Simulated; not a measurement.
# Charge states of Cl_i in NaCl

A Cl interstitial, placed in a void with 8 neighbours (Cl_i) in NaCl (Fm3̄m), in a supercell of 54 atoms. The energies are PBEsol results of an electronic-structure code. Formation energies are given under Cl-rich conditions. Each straight piece belongs to one charge state, whose charge is the slope; dots mark the transition levels.

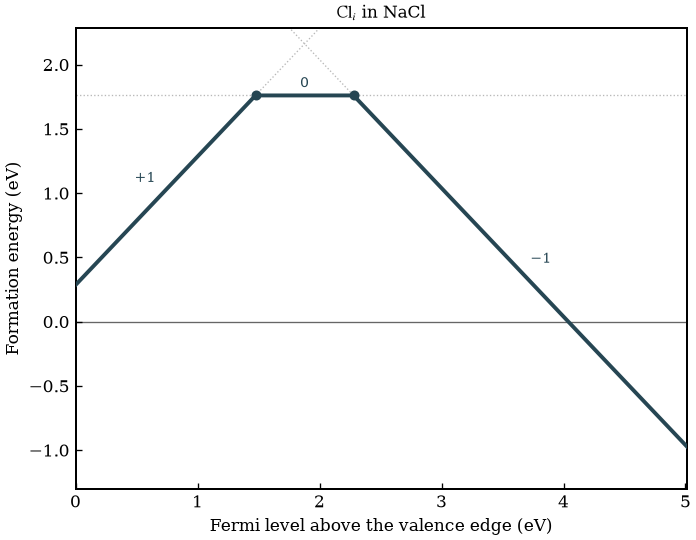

**Which charge state is the lowest with the Fermi level 3.0 eV above the valence edge, and what does the defect cost there?** −1, at 1.04 eV.

**Where is the level ε(+1/0)?** 1.48 eV above the valence edge, which is 3.54 eV below the conduction edge.

**Does it act as a donor or an acceptor when the Fermi level is in the middle of the gap?** As an acceptor: it is negatively charged.

Where a line runs below zero the crystal would take up the defect until the Fermi level has moved. Charge states from +1 to −1 were run. Only this site was run; in some charge states another one may be lower. The corrections for finite cell size reach 0.50 eV. The gap of 5.01 eV is that of PBEsol, which is as a rule too small; with a hybrid functional levels can move by an eV or more too. Each limit is set by that element alone; where another compound of these elements is stable, the true range is narrower.

Unless a measurement is named, the values are calculated.

Measured cost of this study's runs, whether or not they are used above, all on 4 threads of Intel Xeon 6975P-C (Granite Rapids), shared host:

| run | level | formula | atoms | charge | k-mesh | cutoff | runs | wall time |
| --- | --- | --- | --- | --- | --- | --- | --- | --- |
| relaxation of atoms | PBEsol | Na27Cl28 | 55 | -1 | 1×1×1 | 420 eV | 1 | 32 s |
| relaxation of atoms | PBEsol, spin-polarised | Na27Cl28 | 55 | 0 | 1×1×1 | 420 eV | 1 | 2.9 min |
| relaxation of atoms | PBEsol | Na27Cl28 | 55 | +1 | 1×1×1 | 420 eV | 1 | 2 min |
| relaxation of atoms | PBEsol, spin-polarised | Na27Cl28 | 55 | +1 | 1×1×1 | 420 eV | 1 | 2.3 min |
| SCF | PBEsol | NaCl | 2 in the unit cell | 0 | 1×1×1 | 420 eV | 1 | 5.6 s |
| SCF and bands | PBEsol | NaCl | 2 | 0 | 9×9×9 | 420 eV | 2 | 0.46 to 0.47 s each |
| SCF, from a saved state | PBEsol | Na27Cl28 | 55 | -1 | 2×2×2 | 420 eV | 1 | 34 s |
| SCF, from a saved state | PBEsol, spin-polarised | Na27Cl28 | 55 | 0 | 2×2×2 | 420 eV | 3 | 74 to 94 s each |
| SCF and fields at the nuclei, from a saved state | PBEsol, spin-polarised | Na27Cl28 | 55 | 0 | 2×2×2 | 420 eV | 1 | 77 s |
| SCF, from a saved state | PBEsol | Na27Cl28 | 55 | +1 | 2×2×2 | 420 eV | 1 | 42 s |
| SCF and fields at the nuclei, from a saved state | PBEsol, spin-polarised | Na27Cl28 | 55 | +1 | 2×2×2 | 420 eV | 1 | 72 s |
| SCF | PBEsol | NaCl | 54 | 0 | 2×2×2 | 420 eV | 1 | 10 s |
| place-levels (post-processing) | PBEsol | Na27Cl28 | 55 | 0 | – | – | 1 | 0.43 s |

Each time is that of one step. Some steps read the files of earlier runs, which need not all be listed here.
